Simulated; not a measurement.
**Single-point calculation of CH3BN**

- system: CH3BN, multiplicity 2
- method: UKS wB97M-V/def2-TZVPP

The geometry is a minimum found at another level. The geometry comes from this level: PBE0-D4/def2-TZVP.

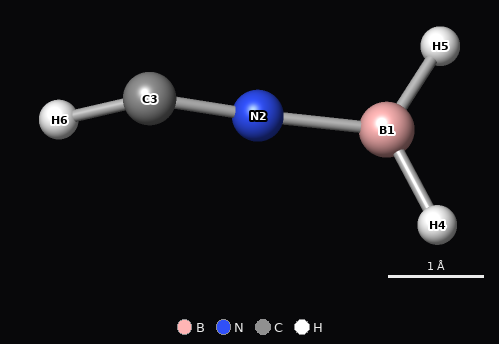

Figure 1. The structure as given in the input (ball-and-stick view, seen at a tilt; atoms are numbered from 1 in the order of the input).

The input
```yaml
crystal:
  periodic: [false, false, false]
  atoms:
    - {symbol: B, position_ang: [-0.794781, 0.224449, -0.638408]}
    - {symbol: N, position_ang: [0.325850, -0.062602, 0.127190]}
    - {symbol: C, position_ang: [1.358726, -0.294247, 0.684653]}
    - {symbol: H, position_ang: [-1.360229, -0.682678, -1.169346]}
    - {symbol: H, position_ang: [-1.144698, 1.362755, -0.717942]}
    - {symbol: H, position_ang: [1.615131, -0.547677, 1.713853]}
basis:
  gaussian: {orbitals: def2-TZVPP}
magnetization: {spin_polarized: true, initial_magnetization: 1}
hamiltonian: {xc: {name: wB97M-V}}
```

Machine: 2 threads of Arm Neoverse N1, 23 GiB of memory available, shared host.

Launch command:
```bash
dft run in.yaml --threads 2 --pin off --events-out ev --progress --plain --max-ram 4352MiB
```

Output
```
Functional definition: wB97M-V
  name "wB97M-V"
  cite "Mardirossian & Head-Gordon, J. Chem. Phys. 144, 214110 (2016) doi:10.1063/1.4952647"
  cite "Becke, J. Chem. Phys. 107, 8554 (1997) doi:10.1063/1.475007"
  cite "Vydrov & Van Voorhis, J. Chem. Phys. 133, 244103 (2010) doi:10.1063/1.3521275"
  # Of w^i u^j: cxij and so on, Table III.
  parameter omega = 0.3/bohr
  parameter cx = 0.15
  parameter cx01 = 1.007
  parameter cx10 = 0.259
  parameter css00 = 0.443
  parameter css04 = -1.437
  parameter css10 = -4.535
  parameter css20 = -3.390
  parameter css43 = 4.278
  parameter cos00 = 1.000
  parameter cos10 = 1.358
  parameter cos20 = 2.924
  parameter cos21 = -8.812
  parameter cos60 = -1.390
  parameter cos61 = 9.142
  parameter b = 6.0
  parameter c = 0.01
  gx(w, u) = 1 - cx + cx01*u + cx10*w
  gss(w, u) = css00 + css04*u^4 + css10*w + css20*w^2 + css43*w^4*u^3
  gos(w, u) = cos00 + cos10*w + (cos20 + cos21*u)*w^2 + (cos60 + cos61*u)*w^6
  exchange = spin_sum(e_x_unif_sr(omega)*gx(b97_w, b97_u_x)) + cx*exact_x_sr(omega) + exact_x_lr(omega)
  correlation = spin_sum(e_c_pw_mod_same_spin*gss(b97_w, b97_u_same))
      + integral(e_c_pw_mod_opposite_spin*gos(b97_w_opposite, b97_u_opposite)) + vv10(b, c)
681 factors; their error is unknown
178 factors; integrals over basis functions are off by at most 1.4e-5 eV
mean field evaluation 1: about -3247.2895 eV, gradient 2.6e1 eV
mean field evaluation 2: about -3246.9888 eV, gradient 2.8e1 eV
mean field evaluation 4: about -3249.9502 eV, gradient 1.2e0 eV
mean field evaluation 8: about -3249.9682 eV, gradient 8.7e-2 eV
mean field evaluation 16: about -3249.9657 eV, gradient 5.2e-4 eV
mean field -3249.96566632 eV, -119.4340353313 hartree, gradient 7.5e-5 eV, S^2 0.759348; 0 other end points of the search recorded, 0 dependent functions left out
reference -3249.96571169 eV, -119.4340369989 hartree; 11, 10 occupied and 124, 125 virtual orbitals, 681 factors
Total energy: -3249.96571169 eV, -119.4340369989 hartree
```

Key numbers

```tsv
quantity	value
outcome	converged
total energy	−3249.9657 eV
⟨S²⟩	0.759
SCF solution under orbital rotations	stable
wall time	11 s (CPU time 20 s)
peak memory	0.32 GiB
```
